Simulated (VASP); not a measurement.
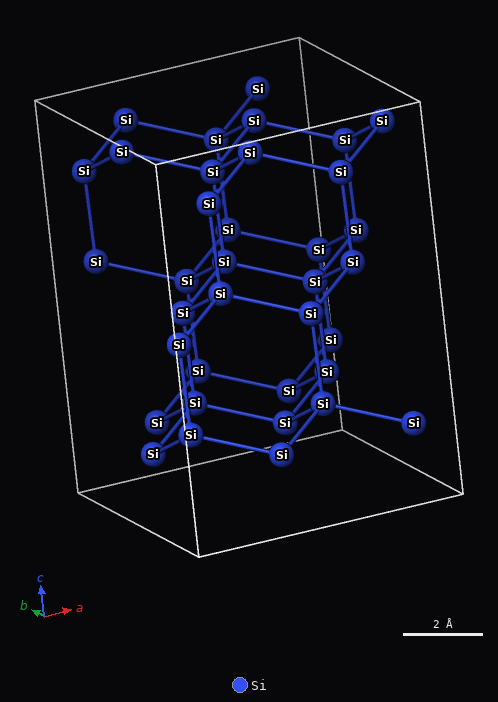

Fig. 1: The structure (ball-and-stick view of the reduced cell, seen slightly off an axis). An atom can appear more than once, as a periodic image.

**Run report: Si, single-point calculation (part 1 of 2)**

- system: Si (Fd-3m, 36 atoms in the cell)
- method: Kohn-Sham DFT of a periodic cell, LDA, VASP PAW LDA potentials, recommended, no spin polarisation (VASP 6.6.1)

The structure derives from a Materials Project entry. It belongs to a series of runs on one base structure; here: grid = ENCUT=250 dk=0.45 cell=3x3x2 ISMEAR=0 SIGMA=0.05 LREAL=Auto EDIFF=1e-06.

**INCAR**
```
SYSTEM = Si
PREC     = Accurate       ! precision mode
ENCUT    = 250            ! plane-wave cutoff, eV
EDIFF    = 1E-6           ! SCF threshold, eV
ISMEAR   = 0              ! smearing method
SIGMA    = 0.05           ! smearing width, eV
LREAL    = Auto         
LASPH    = .True.         ! aspherical terms in the spheres
NELM     = 120            ! most SCF steps
ALGO     = Fast           ! electronic algorithm
ISIF     = 2              ! what is computed and relaxed
LWAVE    = .False.        ! write WAVECAR
LCHARG   = .False.        ! write CHGCAR
NBANDS   = 84             ! bands
NCORE    = 1            
KPAR     = 2
```

**KPOINTS**
```
regular mesh
0
Gamma
  2 2 3
  0 0 0
```

**POSCAR**
```
Si
1.0
    0.0000000000      8.1655535595      8.1655535595
    8.1655535595      0.0000000000      8.1655535595
    5.4437023730      5.4437023730      0.0000000000
Si
36
Direct
    0.1666666667      0.1666666667      0.2500000000
    0.1666666667      0.1666666667      0.7500000000
    0.1666666667      0.5000000000      0.2500000000
    0.1666666667      0.5000000000      0.7500000000
    0.1666666667      0.8333333333      0.2500000000
    0.1666666667      0.8333333333      0.7500000000
    0.5000000000      0.1666666667      0.2500000000
    0.5000000000      0.1666666667      0.7500000000
    0.5000000000      0.5000000000      0.2500000000
    0.5000000000      0.5000000000      0.7500000000
    0.5000000000      0.8333333333      0.2500000000
    0.5000000000      0.8333333333      0.7500000000
    0.8333333333      0.1666666667      0.2500000000
    0.8333333333      0.1666666667      0.7500000000
    0.8333333333      0.5000000000      0.2500000000
    0.8333333333      0.5000000000      0.7500000000
    0.8333333333      0.8333333333      0.2500000000
    0.8333333333      0.8333333333      0.7500000000
    0.2500000000      0.2500000000      0.3750000000
    0.2500000000      0.2500000000      0.8750000000
    0.2500000000      0.5833333333      0.3750000000
    0.2500000000      0.5833333333      0.8750000000
    0.2500000000      0.9166666667      0.3750000000
    0.2500000000      0.9166666667      0.8750000000
    0.5833333333      0.2500000000      0.3750000000
    0.5833333333      0.2500000000      0.8750000000
    0.5833333333      0.5833333333      0.3750000000
    0.5833333333      0.5833333333      0.8750000000
    0.5833333333      0.9166666667      0.3750000000
    0.5833333333      0.9166666667      0.8750000000
    0.9166666667      0.2500000000      0.3750000000
    0.9166666667      0.2500000000      0.8750000000
    0.9166666667      0.5833333333      0.3750000000
    0.9166666667      0.5833333333      0.8750000000
    0.9166666667      0.9166666667      0.3750000000
    0.9166666667      0.9166666667      0.8750000000
```

Hardware: 4 threads of Intel Xeon (Sapphire Rapids), 256 GiB of memory available, shared host.

Launched with:
```bash
cat potpaw_LDA.64/Si/POTCAR > POTCAR
mpirun -np 4 vasp_std > vasp.out
```

**OSZICAR**
```
N       E                     dE             d eps       ncg     rms          rms(c)
DAV:   1     0.237600793680E+03    0.23760E+03   -0.36055E+04  1008   0.791E+02
DAV:   2    -0.189873489426E+03   -0.42747E+03   -0.40877E+03  1256   0.156E+02
DAV:   3    -0.217483506751E+03   -0.27610E+02   -0.27213E+02  1200   0.385E+01
DAV:   4    -0.218245561980E+03   -0.76206E+00   -0.75909E+00  1224   0.739E+00
DAV:   5    -0.218263929244E+03   -0.18367E-01   -0.18336E-01  1200   0.108E+00    0.230E+01
RMM:   6    -0.215028898821E+03    0.32350E+01   -0.17642E+00  1019   0.289E+00    0.139E+01
RMM:   7    -0.213540944359E+03    0.14880E+01   -0.48357E+00  1123   0.467E+00    0.849E-01
RMM:   8    -0.213557962002E+03   -0.17018E-01   -0.42821E-01  1121   0.177E+00    0.427E-01
RMM:   9    -0.213569304727E+03   -0.11343E-01   -0.10006E-01  1140   0.811E-01    0.424E-01
RMM:  10    -0.213568302958E+03    0.10018E-02   -0.19011E-02  1129   0.394E-01    0.152E-01
RMM:  11    -0.213568567186E+03   -0.26423E-03   -0.58294E-03  1142   0.213E-01    0.864E-02
RMM:  12    -0.213568660135E+03   -0.92949E-04   -0.77056E-04  1160   0.845E-02    0.166E-01
RMM:  13    -0.213568667860E+03   -0.77251E-05   -0.22978E-04  1200   0.316E-02    0.135E-01
RMM:  14    -0.213568673675E+03   -0.58153E-05   -0.59594E-05  1136   0.179E-02    0.896E-02
RMM:  15    -0.213568675639E+03   -0.19639E-05   -0.14855E-05  1137   0.934E-03    0.878E-02
RMM:  16    -0.213568671666E+03    0.39729E-05   -0.46134E-06   903   0.586E-03    0.204E-02
RMM:  17    -0.213568671170E+03    0.49676E-06   -0.14665E-06   680   0.313E-03
   1 F= -.21356867E+03 E0= -.21356867E+03  d E =-.513268E-12
```

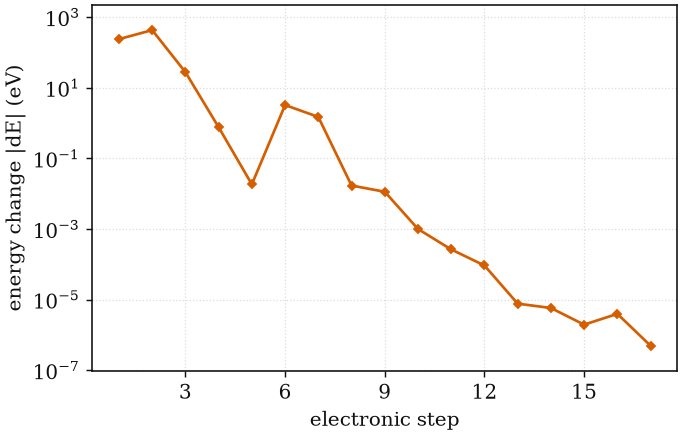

Fig. 2: Convergence of the self-consistent field: energy change |dE| against the electronic step. It takes 17 electronic steps. The density is held fixed in the first few steps, and dE rises again when its update begins.

**Parts of OUTCAR**
```
SYSTEM = Si
   PREC = Accurate
   ENCUT = 250
   EDIFF = 1E-6
   ISMEAR = 0
   LREAL = Auto
   LASPH = .True.
   NELM = 120
   ISIF = 2

 Found      6 irreducible k-points:

 Following reciprocal coordinates:
            Coordinates               Weight
  0.000000  0.000000  0.000000      1.000000
  0.500000  0.000000  0.000000      2.000000
  0.500000  0.500000  0.000000      1.000000
  0.000000  0.000000  0.333333      2.000000
  0.500000  0.000000  0.333333      4.000000
  0.500000  0.500000  0.333333      2.000000
   k-points           NKPTS =      6   k-points in BZ     NKDIM =      6   number of bands    NBANDS=     84
   number of dos      NEDOS =    301   number of ions     NIONS =     36
   total plane-waves  NPLWV = 144000
   dimension x,y,z NGX =    60 NGY =   60 NGZ =   40
   dimension x,y,z NGXF=   120 NGYF=  120 NGZF=   80
   ions per type =              36
   NGX,Y,Z   is equivalent  to a cutoff of   8.64,  8.64,  8.64 a.u.
   NGXF,Y,Z  is equivalent  to a cutoff of  17.28, 17.28, 17.28 a.u.
 SYSTEM =  Si
   PREC   = accura    normal or accurate (medium, high low for compatibility)
   ISTART =      0    job   : 0-new  1-cont  2-samecut
   ICHARG =      2    charge: 1-file 2-atom 10-const
   ISPIN  =      1    spin polarized calculation?
   LNONCOLLINEAR =      F non collinear calculations
   LSORBIT =      F    spin-orbit coupling
   LASPH  =      T    aspherical Exc in radial PAW
   ENCUT  =  250.0 eV  18.37 Ry    4.29 a.u.  14.89 14.89  9.93*2*pi/ulx,y,z
   NELM   =    120;   NELMIN=  2; NELMDL= -5     # of ELM steps
   EDIFF  = 0.1E-05   stopping-criterion for ELM
   LREAL  =      T    real-space projection
   EDIFFG = 0.1E-04   stopping-criterion for IOM
   NSW    =      0    number of steps for IOM
   IBRION =     -1    ionic relax: 0-MD 1-quasi-New 2-CG
   NFREE  =      0    steps in history (QN), initial steepest desc. (CG)
   ISIF   =      2    stress and relaxation
   ISYM   =      2    0-nonsym 1-usesym 2-fastsym
   POTIM  = 0.5000    time-step for ionic-motion
   TEBEG  =    0.0;   TEEND  =   0.0 temperature during run
   PSTRESS=    0.0 pullay stress
   NELECT =     144.0000    total number of electrons
   NUPDOWN=      -1.0000    fix difference up-down
   EMIN   =  10.00;   EMAX   =-10.00  energy-range for DOS
   EFERMI =   0.00;   METHOD = LEGACY
   ISMEAR =     0;   SIGMA  =   0.05  broadening in eV -4-tet -1-fermi 0-gaus
   EFERMI_NEDOS =   21; number of points for ismear=-14 and -15
   IALGO  =     68    algorithm
   IMIX   =      4    mixing-type and parameters
     AMIX     =   0.40;   BMIX     =  1.00
     AMIX_MAG =   1.60;   BMIX_MAG =  1.00
  volume/ion in A,a.u.               =      20.16       136.08
  Fermi-wavevector in a.u.,A,eV,Ry     =   0.954766  1.804247 12.402783  0.911579
  Thomas-Fermi vector in A             =   2.083543
   LORBIT       =      0    0 simple, 1 ext, 2 COOP (PROOUT), +10 PAW based schemes
   GGA     = CA    functional components
   LHFCALC =     F    Hartree Fock is set to
   AEXX    =    0.0000 exact exchange contribution
   IVDW    =     0    specifies the selected vdW correction
   LEPSILON=     F    determine dielectric tensor
   LRPA    =     F    only Hartree local field effects (RPA)
 non-spin polarized calculation
 RMM-DIIS sequential band-by-band and
 Gauss-broadening in eV      SIGMA  =   0.05
  energy-cutoff  :      250.00
  volume of cell :      725.93
 maximum number of plane-waves:      6566
 NGX is ok and might be reduce to    60
   NGX = 29   NGY = 29   NGZ = 19

 number of electron     144.0000054 magnetization

 Free energy of the ion-electron system (eV)
  ---------------------------------------------------
  ext. energy  EPLUGINS =         0.00000000
  ---------------------------------------------------
  free energy    TOTEN  =      -213.56867117 eV

  energy without entropy =     -213.56867117  energy(sigma->0) =     -213.56867117

 E-fermi :   5.9610     XC(G=0):  -9.5764     alpha+bet :-12.0014

 val. band max:        5.7193967075   @ k =   0.0000   0.0000   0.0000
 cond. band min:       6.3368393535   @ k =   0.5000   0.5000   0.0000
 fundamental gap:      0.6174426460
 Fermi energy:         5.9609686717

 k-point     1 :       0.0000    0.0000    0.0000
  band No.  band energies     occupation
      1      -6.2056      2.00000
      2      -4.8359      2.00000
      3      -4.8359      2.00000
      4      -4.8359      2.00000
      5      -4.8359      2.00000
      6      -4.3122      2.00000
      7      -4.3122      2.00000
      8      -4.1105      2.00000
      9      -4.1105      2.00000
     10      -3.8844      2.00000
     11      -3.1543      2.00000
     12      -3.1543      2.00000
     13      -3.1543      2.00000
     14      -3.1543      2.00000
     15      -2.9581      2.00000
     16      -2.9581      2.00000
     17      -2.9478      2.00000
     18      -2.9478      2.00000
     19      -1.2540      2.00000
     20      -1.1209      2.00000
     21      -1.1209      2.00000
     22      -1.0476      2.00000
     23      -1.0476      2.00000
     24      -0.8427      2.00000
     25      -0.8427      2.00000
     26      -0.8427      2.00000
     27      -0.8427      2.00000
     28      -0.2917      2.00000
     29      -0.2917      2.00000
     30       0.3759      2.00000
     31       0.3759      2.00000
     32       0.3759      2.00000
     33       0.3759      2.00000
     34       0.7004      2.00000
     35       0.7004      2.00000
     36       1.2921      2.00000
     37       1.2921      2.00000
     38       1.6961      2.00000
     39       1.6961      2.00000
     40       2.0776      2.00000
     41       2.0776      2.00000
     42       2.0776      2.00000
     43       2.0776      2.00000
     44       2.6578      2.00000
     45       2.6578      2.00000
     46       2.9511      2.00000
     47       2.9511      2.00000
     48       3.1687      2.00000
     49       3.1687      2.00000
     50       3.1687      2.00000
     51       3.1687      2.00000
     52       3.3045      2.00000
     53       3.3045      2.00000
     54       3.3045      2.00000
     55       3.3045      2.00000
     56       3.6096      2.00000
     57       3.6096      2.00000
     58       4.4225      2.00000
     59       4.4225      2.00000
     60       4.5215      2.00000
     61       4.5215      2.00000
     62       4.7194      2.00000
     63       4.7194      2.00000
     64       4.7194      2.00000
     65       4.7194      2.00000
     66       4.7194      2.00000
     67       4.7194      2.00000
     68       4.7194      2.00000
     69       4.7194      2.00000
     70       5.7194      2.00000
     71       5.7194      2.00000
     72       5.7194      2.00000
     73       6.3564      0.00000
     74       6.3564      0.00000
     75       6.6928      0.00000
     76       6.6928      0.00000
     77       6.6928      0.00000
     78       6.6928      0.00000
     79       7.1208      0.00000
     80       7.1964      0.00000
     81       7.2159      0.00000
     82       7.3497      0.00000
     83       7.3498      0.00000
     84       7.3502      0.00000

 k-point     2 :       0.5000    0.0000    0.0000
  band No.  band energies     occupation
      1      -5.8464      2.00000
      2      -5.8464      2.00000
      3      -4.9133      2.00000
      4      -4.9133      2.00000
      5      -4.1105      2.00000
      6      -4.1105      2.00000
      7      -3.9285      2.00000
      8      -3.9285      2.00000
      9      -3.8844      2.00000
     10      -3.7266      2.00000
     11      -3.7266      2.00000
     12      -3.7266      2.00000
     13      -3.7266      2.00000
     14      -3.1543      2.00000
     15      -3.1543      2.00000
     16      -2.0858      2.00000
     17      -2.0858      2.00000
     18      -1.9657      2.00000
     19      -1.9657      2.00000
     20      -1.9657      2.00000
     21      -1.9657      2.00000
     22      -1.2540      2.00000
     23      -0.8887      2.00000
     24      -0.8887      2.00000
     25      -0.8887      2.00000
     26      -0.8887      2.00000
     27      -0.8427      2.00000
     28      -0.8427      2.00000
     29      -0.2917      2.00000
     30      -0.2917      2.00000
     31       0.0726      2.00000
     32       0.0726      2.00000
     33       1.2715      2.00000
     34       1.2715      2.00000
     35       2.0651      2.00000
     36       2.0651      2.00000
     37       2.0651      2.00000
     38       2.0651      2.00000
     39       2.0777      2.00000
     40       2.0777      2.00000
     41       2.1378      2.00000
     42       2.1378      2.00000
     43       2.6578      2.00000
     44       2.6578      2.00000
     45       2.8714      2.00000
     46       2.8714      2.00000
     47       2.9267      2.00000
     48       2.9267      2.00000
     49       2.9267      2.00000
     50       2.9267      2.00000
     51       3.1687      2.00000
     52       3.1687      2.00000
     53       3.3200      2.00000
     54       3.3200      2.00000
     55       3.4191      2.00000
     56       3.4191      2.00000
     57       3.7119      2.00000
     58       3.7119      2.00000
     59       3.9445      2.00000
     60       3.9445      2.00000
     61       3.9445      2.00000
     62       3.9445      2.00000
     63       3.9744      2.00000
     64       3.9744      2.00000
     65       4.4225      2.00000
     66       4.4225      2.00000
     67       4.5215      2.00000
     68       4.5215      2.00000
     69       5.2677      2.00000
     70       5.2677      2.00000
     71       5.2677      2.00000
     72       5.2677      2.00000
     73       6.3368      0.00000
     74       6.3368      0.00000
     75       6.6928      0.00000
     76       6.6928      0.00000
     77       7.1200      0.00000
     78       7.6033      0.00000
     79       7.6053      0.00000
     80       7.6716      0.00000
     81       7.6717      0.00000
     82       7.6719      0.00000
     83       7.7471      0.00000
     84       7.9583      0.00000

 k-point     3 :       0.5000    0.5000    0.0000
  band No.  band energies     occupation
      1      -5.7242      2.00000
      2      -5.7242      2.00000
      3      -5.2614      2.00000
      4      -5.2614      2.00000
      5      -4.1105      2.00000
      6      -4.1105      2.00000
      7      -3.8844      2.00000
      8      -3.7266      2.00000
      9      -3.7266      2.00000
     10      -3.7266      2.00000
     11      -3.7266      2.00000
     12      -3.1543      2.00000
     13      -3.1543      2.00000
     14      -3.1543      2.00000
     15      -3.1543      2.00000
     16      -2.9478      2.00000
     17      -2.9478      2.00000
     18      -2.0858      2.00000
     19      -2.0858      2.00000
     20      -1.2540      2.00000
     21      -1.1209      2.00000
     22      -1.1209      2.00000
     23      -0.8887      2.00000
     24      -0.8887      2.00000
     25      -0.8887      2.00000
     26      -0.8887      2.00000
     27      -0.8427      2.00000
     28      -0.8427      2.00000
     29      -0.8427      2.00000
     30      -0.8427      2.00000
     31      -0.2917      2.00000
     32      -0.2917      2.00000
     33       1.6961      2.00000
     34       1.6961      2.00000
     35       1.9876      2.00000
     36       1.9876      2.00000
     37       2.0777      2.00000
     38       2.0777      2.00000
     39       2.0777      2.00000
     40       2.0777      2.00000
     41       2.6578      2.00000
     42       2.6578      2.00000
     43       2.8714      2.00000
     44       2.8714      2.00000
     45       2.9267      2.00000
     46       2.9267      2.00000
     47       2.9267      2.00000
     48       2.9267      2.00000
     49       2.9511      2.00000
     50       2.9511      2.00000
     51       3.1687      2.00000
     52       3.1687      2.00000
     53       3.1687      2.00000
     54       3.1687      2.00000
     55       3.2951      2.00000
     56       3.2951      2.00000
     57       3.6543      2.00000
     58       3.6543      2.00000
     59       3.9445      2.00000
     60       3.9445      2.00000
     61       3.9445      2.00000
     62       3.9445      2.00000
     63       4.4225      2.00000
     64       4.4225      2.00000
     65       4.5215      2.00000
     66       4.5215      2.00000
     67       4.5253      2.00000
     68       4.5253      2.00000
     69       4.5253      2.00000
     70       4.5253      2.00000
     71       5.1530      2.00000
     72       5.1530      2.00000
     73       6.3368      0.00000
     74       6.3368      0.00000
     75       6.6928      0.00000
     76       6.6928      0.00000
     77       6.6928      0.00000
     78       6.6928      0.00000
     79       7.1200      0.00000
     80       7.3490      0.00000
     81       7.3492      0.00000
     82       7.6716      0.00000
     83       7.6717      0.00000
     84       7.6723      0.00000
```
